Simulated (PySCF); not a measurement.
# From one method to the next for KN (triplet)

What do other methods print for KN (triplet)?

Computed with PySCF 2.14.0. Level: each script names its method and basis.

5 further runs of the same task are left out: 5 that didn't finish.

### Step 1. Where the work starts

KN (triplet): 2 atoms, charge 0, spin multiplicity 3.

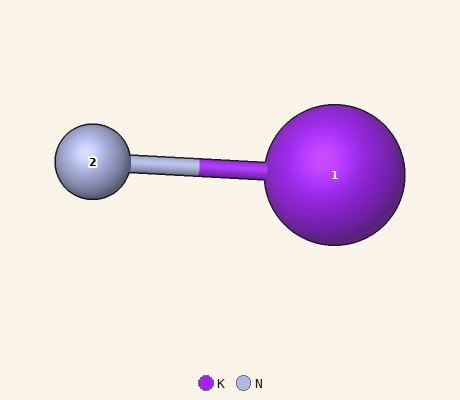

The starting geometry (potassium purple, nitrogen light blue); atoms are numbered from 1 in the order of the file.

### Step 2. Base script

Input file input.py:

```python
from pyscf import gto, scf

mol = gto.M(
    atom='K 0 0 0; N 0 0 2.6',
    basis='sbkjc',
    ecp={'K': 'sbkjc', 'N': 'sbkjc'},
    charge=0,
    spin=2,
    symmetry=True,
    verbose=4,
)
mf = scf.ROHF(mol)
mf = mf.density_fit(auxbasis='def2-universal-jkfit')
mf = mf.newton()
mf.kernel()
mf.dip_moment()
print('orbital energies (hartree):', mf.mo_energy[..., max(0, mol.nelec[1]-3):mol.nelec[0]+3].round(4))
```

Run with:

```sh
> python input.py
```

The log of this run is left out.

It gives: E(SCF) = -9.717196 Eh, 6 macro-iterations, μ = 11.11 D.

The bond length is a typed value, not an optimised one. The triplet is typed in the script; nothing here shows that it is the ground state.

### Step 3. CCSD(T)

Variant 1 changes step after the SCF: none → ccsd(t).

Edit input.py of step 2 so:

```diff
@@ -1,2 +1,2 @@
-from pyscf import gto, scf
+from pyscf import gto, scf, cc
 
@@ -15,2 +15,5 @@
 mf.kernel()
+mycc = cc.CCSD(mf)
+mycc.kernel()
+mycc.ccsd_t()
 mf.dip_moment()
```

Run with:

```sh
> python input.py
```

Log:

```text
PySCF version 2.14.0

[INPUT] verbose = 4
[INPUT] num. atoms = 2
[INPUT] num. electrons = 6
[INPUT] charge = 0
[INPUT] spin (= nelec alpha-beta = 2S) = 2
[INPUT] symmetry True subgroup None
[INPUT] Mole.unit = angstrom
[INPUT] Symbol           X                Y                Z      unit          X                Y                Z       unit  Magmom
[INPUT]  1 K      0.000000000000   0.000000000000   0.000000000000 AA    0.000000000000   0.000000000000   0.000000000000 Bohr   0.0
[INPUT]  2 N      0.000000000000   0.000000000000   2.600000000000 AA    0.000000000000   0.000000000000   4.913287923869 Bohr   0.0

nuclear repulsion = 1.01764848253846
point group symmetry = Coov
symmetry origin: [0.         0.         1.32280829]
symmetry axis x: [1. 0. 0.]
symmetry axis y: [0. 1. 0.]
symmetry axis z: [0. 0. 1.]
num. orbitals of irrep A1 = 8
num. orbitals of irrep E1x = 4
num. orbitals of irrep E1y = 4
number of shells = 8
number of NR pGTOs = 32
number of NR cGTOs = 16
basis = sbkjc
ecp = {'K': 'sbkjc', 'N': 'sbkjc'}
Freeze 0 electrons in irreps []
    6 free electrons in irreps A1 E1x E1y

******** <class 'pyscf.soscf.newton_ah.SecondOrderDFSymAdaptedROHF'> ********
method = SecondOrderDFSymAdaptedROHF
initial guess = minao
damping factor = 0
level_shift factor = 0
DIIS = <class 'pyscf.scf.diis.CDIIS'>
diis_start_cycle = 1
diis_space = 8
diis_damp = 0
SCF conv_tol = 1e-09
SCF conv_tol_grad = None
SCF max_cycles = 50
direct_scf = False
num. doubly occ = 2  num. singly occ = 2
******** <class 'pyscf.df.df_jk.DFSymAdaptedROHF'> Newton solver flags ********
SCF tol = 1e-09
conv_tol_grad = None
max. SCF cycles = 50
direct_scf = False
max_cycle_inner = 12
max_stepsize = 0.05
ah_start_tol = 1e+09
ah_level_shift = 0
ah_conv_tol = 1e-12
ah_lindep = 1e-14
ah_start_cycle = 1
ah_max_cycle = 40
ah_grad_trust_region = 2.5
kf_interval = 4
kf_trust_region = 5
canonicalization = True
Set conv_tol_grad to 3.16228e-05
******** <class 'pyscf.df.df.DF'> ********
auxbasis = def2-universal-jkfit
HOMO (E1y) = 0.0014031716641369  LUMO (A1) = 0.0105372879806758
Initial guess E= -8.44298117629531  |g|= 1.06521
macro= 0  E= -9.38288976247403  delta_E= -0.939909  |g|= 0.848985  2 KF 14 JK
macro= 1  E= -9.67300137149459  delta_E= -0.290112  |g|= 0.183756  3 KF 18 JK
macro= 2  E= -9.715815086914  delta_E= -0.0428137  |g|= 0.046297  3 KF 10 JK
macro= 3  E= -9.71719494588628  delta_E= -0.00137986  |g|= 0.00482485  2 KF 8 JK
macro= 4  E= -9.71719626706851  delta_E= -1.32118e-06  |g|= 0.000141044  2 KF 7 JK
macro= 5  E= -9.71719626706851  delta_E= -1.77636e-15  |g|= 2.47319e-06  1 KF 2 JK
Canonicalize SCF orbitals
macro X = 6  E=-9.71719626706851  |g|= 2.47319e-06  total 14 KF 66 JK

WARN: HOMO 0.0009509743992273775 > LUMO -0.009512972718572116 was found in the canonicalized orbitals.

converged SCF energy = -9.71719626706851

WARN: RCCSD method does not support ROHF method. ROHF object is converted to UHF object and UCCSD method is called.

******** <class 'pyscf.cc.dfuccsd.UCCSD'> ********
CC2 = 0
CCSD nocc = (np.int64(4), np.int64(2)), nmo = (16, 16)
max_cycle = 50
direct = 0
conv_tol = 1e-07
conv_tol_normt = 1e-06
diis_space = 6
diis_start_cycle = 0
diis_start_energy_diff = 1e+09
Init t2, MP2 energy = -0.0515727450969122
Init E_corr(UCCSD) = -0.0526255601523112
cycle = 1  E_corr(UCCSD) = -0.0591999061247066  dE = -0.00657434597  norm(t1,t2) = 0.101854
cycle = 2  E_corr(UCCSD) = -0.0630814945235919  dE = -0.0038815884  norm(t1,t2) = 0.0588625
cycle = 3  E_corr(UCCSD) = -0.0633032259566077  dE = -0.000221731433  norm(t1,t2) = 0.0708807
cycle = 4  E_corr(UCCSD) = -0.0676301530465129  dE = -0.00432692709  norm(t1,t2) = 0.0530845
cycle = 5  E_corr(UCCSD) = -0.0697839096805513  dE = -0.00215375663  norm(t1,t2) = 0.0368361
cycle = 6  E_corr(UCCSD) = -0.0705024060151206  dE = -0.000718496335  norm(t1,t2) = 0.025691
cycle = 7  E_corr(UCCSD) = -0.0712647430395505  dE = -0.000762337024  norm(t1,t2) = 0.0118285
cycle = 8  E_corr(UCCSD) = -0.0713609064383276  dE = -9.61633988e-05  norm(t1,t2) = 0.00594334
cycle = 9  E_corr(UCCSD) = -0.0714735752102293  dE = -0.000112668772  norm(t1,t2) = 0.00336982
cycle = 10  E_corr(UCCSD) = -0.0715832062495395  dE = -0.000109631039  norm(t1,t2) = 0.00193323
cycle = 11  E_corr(UCCSD) = -0.0716161298622827  dE = -3.29236127e-05  norm(t1,t2) = 0.00106909
cycle = 12  E_corr(UCCSD) = -0.0716092756473415  dE = 6.85421494e-06  norm(t1,t2) = 0.000675992
cycle = 13  E_corr(UCCSD) = -0.0716164382120757  dE = -7.16256473e-06  norm(t1,t2) = 0.000490564
cycle = 14  E_corr(UCCSD) = -0.0716118569434636  dE = 4.58126861e-06  norm(t1,t2) = 0.000375227
cycle = 15  E_corr(UCCSD) = -0.0716054962191828  dE = 6.36072428e-06  norm(t1,t2) = 0.000328116
cycle = 16  E_corr(UCCSD) = -0.0715967320405541  dE = 8.76417863e-06  norm(t1,t2) = 0.000284289
cycle = 17  E_corr(UCCSD) = -0.0715927720494671  dE = 3.95999109e-06  norm(t1,t2) = 0.00023422
cycle = 18  E_corr(UCCSD) = -0.0715924254575697  dE = 3.46591897e-07  norm(t1,t2) = 0.000205176
cycle = 19  E_corr(UCCSD) = -0.0715941690445882  dE = -1.74358702e-06  norm(t1,t2) = 0.0001741
cycle = 20  E_corr(UCCSD) = -0.071598278279188  dE = -4.1092346e-06  norm(t1,t2) = 0.000128752
cycle = 21  E_corr(UCCSD) = -0.0716026820105656  dE = -4.40373138e-06  norm(t1,t2) = 7.94357e-05
cycle = 22  E_corr(UCCSD) = -0.0716027067299441  dE = -2.47193785e-08  norm(t1,t2) = 4.35272e-05
cycle = 23  E_corr(UCCSD) = -0.0716037820570644  dE = -1.07532712e-06  norm(t1,t2) = 3.29808e-05
cycle = 24  E_corr(UCCSD) = -0.0716031637226441  dE = 6.1833442e-07  norm(t1,t2) = 2.20705e-05
cycle = 25  E_corr(UCCSD) = -0.0716028809384703  dE = 2.82784174e-07  norm(t1,t2) = 1.13661e-05
cycle = 26  E_corr(UCCSD) = -0.0716028668352771  dE = 1.41031932e-08  norm(t1,t2) = 7.26511e-06
cycle = 27  E_corr(UCCSD) = -0.0716027077027866  dE = 1.5913249e-07  norm(t1,t2) = 5.92153e-06
cycle = 28  E_corr(UCCSD) = -0.0716028013815218  dE = -9.36787351e-08  norm(t1,t2) = 4.73242e-06
cycle = 29  E_corr(UCCSD) = -0.071602843825265  dE = -4.24437432e-08  norm(t1,t2) = 2.67748e-06
cycle = 30  E_corr(UCCSD) = -0.0716028252093479  dE = 1.86159171e-08  norm(t1,t2) = 1.77948e-06
cycle = 31  E_corr(UCCSD) = -0.0716028004483599  dE = 2.47609879e-08  norm(t1,t2) = 1.30267e-06
cycle = 32  E_corr(UCCSD) = -0.0716027711979845  dE = 2.92503754e-08  norm(t1,t2) = 8.25926e-07
UCCSD converged
E(UCCSD) = -9.788799038266495  E_corr = -0.0716027711979845
UCCSD(T) correction = -0.0014602159958235
Dipole moment(X, Y, Z, Debye):  0.00000,  0.00000, -11.11070
orbital energies (hartree): [-0.7638 -0.2157  0.001   0.001  -0.0095  0.0187  0.0187]
```

Wall time 2.1 s (1 thread, shared host).

This run: E(SCF) = -9.717196 Eh (no change), 6 macro-iterations, E(CCSD) − E(SCF) = -0.07160 Eh, (T) = -0.00146 Eh, μ = 11.11 D (of the SCF density).

### Step 4. RHF

Variant 2 changes SCF type: ROHF → RHF.

Edit input.py of step 2 so:

```diff
@@ -11,3 +11,3 @@
 )
-mf = scf.ROHF(mol)
+mf = scf.RHF(mol)
 mf = mf.density_fit(auxbasis='def2-universal-jkfit')
```

Run with:

```sh
> python input.py
```

Log:

```text
[... 66 set-up lines left out, the same as in an earlier log ...]
macro= 0  E= -9.38288976247403  delta_E= -0.939909  |g|= 0.848985  2 KF 14 JK
macro= 1  E= -9.67300137149459  delta_E= -0.290112  |g|= 0.183756  3 KF 18 JK
macro= 2  E= -9.715815086914  delta_E= -0.0428137  |g|= 0.046297  3 KF 10 JK
macro= 3  E= -9.71719494588628  delta_E= -0.00137986  |g|= 0.00482485  2 KF 8 JK
macro= 4  E= -9.71719626706851  delta_E= -1.32118e-06  |g|= 0.000141044  2 KF 7 JK
macro= 5  E= -9.71719626706851  delta_E= -1.77636e-15  |g|= 2.47319e-06  1 KF 2 JK
Canonicalize SCF orbitals
macro X = 6  E=-9.71719626706851  |g|= 2.47319e-06  total 14 KF 66 JK

WARN: HOMO 0.0009509743992273775 > LUMO -0.009512972718572116 was found in the canonicalized orbitals.

converged SCF energy = -9.71719626706851
Dipole moment(X, Y, Z, Debye):  0.00000,  0.00000, -11.11070
orbital energies (hartree): [-0.7638 -0.2157  0.001   0.001  -0.0095  0.0187  0.0187]
```

Wall time 0.64 s (1 thread, shared host).

Outcome: E(SCF) = -9.717196 Eh (no change), 6 macro-iterations, μ = 11.11 D.

For an open shell PySCF turns the restricted class into the restricted open-shell one, so both scripts run the same method.

### Step 5. Lda,vwn (ROKS)

Variant 3 changes functional: none (Hartree–Fock) → lda,vwn; SCF type: ROHF → ROKS; step after the SCF: none → analyze.

Edit input.py of step 2 so:

```diff
@@ -1,2 +1,2 @@
-from pyscf import gto, scf
+from pyscf import gto, dft
 
@@ -11,3 +11,3 @@
 )
-mf = scf.ROHF(mol)
+mf = dft.ROKS(mol, xc='lda,vwn')
 mf = mf.density_fit(auxbasis='def2-universal-jkfit')
@@ -15,2 +15,3 @@
 mf.kernel()
+mf.mulliken_pop()
 mf.dip_moment()
```

Run with:

```sh
> python input.py
```

Log:

```text
[... 30 set-up lines left out, the same as in an earlier log ...]
******** <class 'pyscf.soscf.newton_ah.SecondOrderDFSymAdaptedROKS'> ********
method = SecondOrderDFSymAdaptedROKS
[... 12 set-up lines left out, the same as in an earlier log ...]
XC library pyscf.dft.libxc version 7.0.0
    S. Lehtola, C. Steigemann, M. J.T. Oliveira, and M. A.L. Marques.,  SoftwareX 7, 1–5 (2018)
XC functionals = lda,vwn
    P. A. M. Dirac.,  Math. Proc. Cambridge Philos. Soc. 26, 376 (1930)
    F. Bloch.,  Z. Phys. 57, 545 (1929)
    S. H. Vosko, L. Wilk, and M. Nusair.,  Can. J. Phys. 58, 1200 (1980)
radial grids:
    Treutler-Ahlrichs [JCP 102, 346 (1995); DOI:10.1063/1.469408] (M4) radial grids
[... 1 set-up line left out, the same as in an earlier log ...]
becke partition: Becke, JCP 88, 2547 (1988); DOI:10.1063/1.454033
pruning grids: <function nwchem_prune>
grids dens level: 3
symmetrized grids: True
atomic radii adjust function: <function treutler_atomic_radii_adjust>
small_rho_cutoff = 0
******** <class 'pyscf.df.df_jk.DFSymAdaptedROKS'> Newton solver flags ********
[... 17 set-up lines left out, the same as in an earlier log ...]
tot grids = 33944
Initial guess E= -7.87357330361327  |g|= 1.45571
macro= 0  E= -9.33186170333703  delta_E= -1.45829  |g|= 1.24255  2 KF 14 JK
macro= 1  E= -9.78435047892547  delta_E= -0.452489  |g|= 0.190336  3 KF 18 JK
macro= 2  E= -9.83473049847366  delta_E= -0.05038  |g|= 0.196974  2 KF 6 JK
macro= 3  E= -9.84608774904142  delta_E= -0.0113573  |g|= 0.0710601  2 KF 5 JK
macro= 4  E= -9.84709580988093  delta_E= -0.00100806  |g|= 0.00232668  2 KF 8 JK
macro= 5  E= -9.84709604651147  delta_E= -2.36631e-07  |g|= 3.12628e-05  2 KF 7 JK
macro= 6  E= -9.84709604651148  delta_E= -7.10543e-15  |g|= 2.99568e-06  1 KF 2 JK
Canonicalize SCF orbitals
macro X = 7  E=-9.84709604651148  |g|= 2.99568e-06  total 15 KF 68 JK
converged SCF energy = -9.84709604651148
 ** Mulliken pop  **
pop of  0 K 4s            0.41266
pop of  0 K 5s           -0.08321
pop of  0 K 4px           0.02202
pop of  0 K 4py           0.02202
pop of  0 K 4pz           0.03802
pop of  0 K 5px          -0.00247
pop of  0 K 5py          -0.00247
pop of  0 K 5pz           0.01343
pop of  1 N 2s            1.33935
pop of  1 N 3s            0.63842
pop of  1 N 2px           0.67122
pop of  1 N 2py           0.67122
pop of  1 N 2pz           1.05318
pop of  1 N 3px           0.30924
pop of  1 N 3py           0.30924
pop of  1 N 3pz           0.58815
 ** Mulliken atomic charges  **
charge of    0K =      0.58001
charge of    1N =     -0.58001
Dipole moment(X, Y, Z, Debye):  0.00000,  0.00000, -7.14429
orbital energies (hartree): [-0.51   -0.1    -0.1032 -0.1032 -0.0644 -0.0122 -0.0122]
```

Run time: 1.8 s. Hardware: 1 thread, shared host.

Outcome: E(SCF) = -9.847096 Eh, 7 macro-iterations, μ = 7.14 D.

### Step 6. M062x (ROKS)

Variant 4 changes functional: none (Hartree–Fock) → m062x; SCF type: ROHF → ROKS; step after the SCF: none → analyze.

Edit input.py of step 2 so:

```diff
@@ -1,2 +1,2 @@
-from pyscf import gto, scf
+from pyscf import gto, dft
 
@@ -11,3 +11,3 @@
 )
-mf = scf.ROHF(mol)
+mf = dft.ROKS(mol, xc='m062x')
 mf = mf.density_fit(auxbasis='def2-universal-jkfit')
@@ -15,2 +15,3 @@
 mf.kernel()
+mf.mulliken_pop()
 mf.dip_moment()
```

Run with:

```sh
> python input.py
```

Log:

```text
[... 46 set-up lines left out, the same as in an earlier log ...]
XC functionals = m062x
    Y. Zhao and D. G. Truhlar.,  Theor. Chem. Acc. 120, 215 (2008)
    Y. Zhao and D. G. Truhlar.,  Theor. Chem. Acc. 120, 215 (2008)
[... 30 set-up lines left out, the same as in an earlier log ...]
Initial guess E= -8.37569581681722  |g|= 1.24018
macro= 0  E= -9.52151425754707  delta_E= -1.14582  |g|= 0.997076  2 KF 14 JK
macro= 1  E= -9.88322529494808  delta_E= -0.361711  |g|= 0.145741  3 KF 17 JK
macro= 2  E= -9.89857858162648  delta_E= -0.0153533  |g|= 0.0275973  3 KF 9 JK
macro= 3  E= -9.8989764468476  delta_E= -0.000397865  |g|= 0.00155181  2 KF 9 JK
macro= 4  E= -9.89897660278736  delta_E= -1.5594e-07  |g|= 2.71536e-05  2 KF 7 JK
macro= 5  E= -9.89897660278736  delta_E= -3.55271e-15  |g|= 2.92209e-06  1 KF 2 JK
Canonicalize SCF orbitals
macro X = 6  E=-9.89897660278736  |g|= 2.92209e-06  total 14 KF 65 JK
converged SCF energy = -9.89897660278736
 ** Mulliken pop  **
pop of  0 K 4s            0.27254
pop of  0 K 5s           -0.06421
pop of  0 K 4px           0.01794
pop of  0 K 4py           0.01794
pop of  0 K 4pz           0.01971
pop of  0 K 5px          -0.00204
pop of  0 K 5py          -0.00204
pop of  0 K 5pz           0.01165
pop of  1 N 2s            1.32422
pop of  1 N 3s            0.64826
pop of  1 N 2px           0.66846
pop of  1 N 2py           0.66846
pop of  1 N 2pz           1.12978
pop of  1 N 3px           0.31564
pop of  1 N 3py           0.31564
pop of  1 N 3pz           0.65805
 ** Mulliken atomic charges  **
charge of    0K =      0.72851
charge of    1N =     -0.72851
Dipole moment(X, Y, Z, Debye):  0.00000,  0.00000, -9.92089
orbital energies (hartree): [-0.6202 -0.1575 -0.055  -0.055  -0.036  -0.0011 -0.0011]
```

Run time: 3.7 s. Hardware: 1 thread, shared host.

Result: E(SCF) = -9.898977 Eh, 6 macro-iterations, μ = 9.92 D.

### Step 7. All runs together

| run | E(SCF) (hartree) | from base (eV) | cycles | SCF dipole (D) | after the SCF |
| --- | --- | --- | --- | --- | --- |
| base | -9.717196 | 0 | 6 macro | 11.11 | n/a |
| CCSD(T) | -9.717196 | 0.0000 | 6 macro | 11.11 | CCSD(T) correlation -1.988 eV |
| RHF | -9.717196 | 0.0000 | 6 macro | 11.11 | n/a |
| lda,vwn (ROKS) | -9.847096 | not comparable | 7 macro | 7.14 | n/a |
| m062x (ROKS) | -9.898977 | not comparable | 6 macro | 9.92 | n/a |

Wall time on 1 thread, shared host, start-up included: base 0.54 s; CCSD(T) 2.1 s; RHF 0.64 s; lda,vwn (ROKS) 1.8 s; m062x (ROKS) 3.7 s.

With RHF the SCF ends at the base energy. A lower total energy from another functional means nothing by itself. The dearest run is “m062x (ROKS)”, at 3.7 s against 0.54 s.
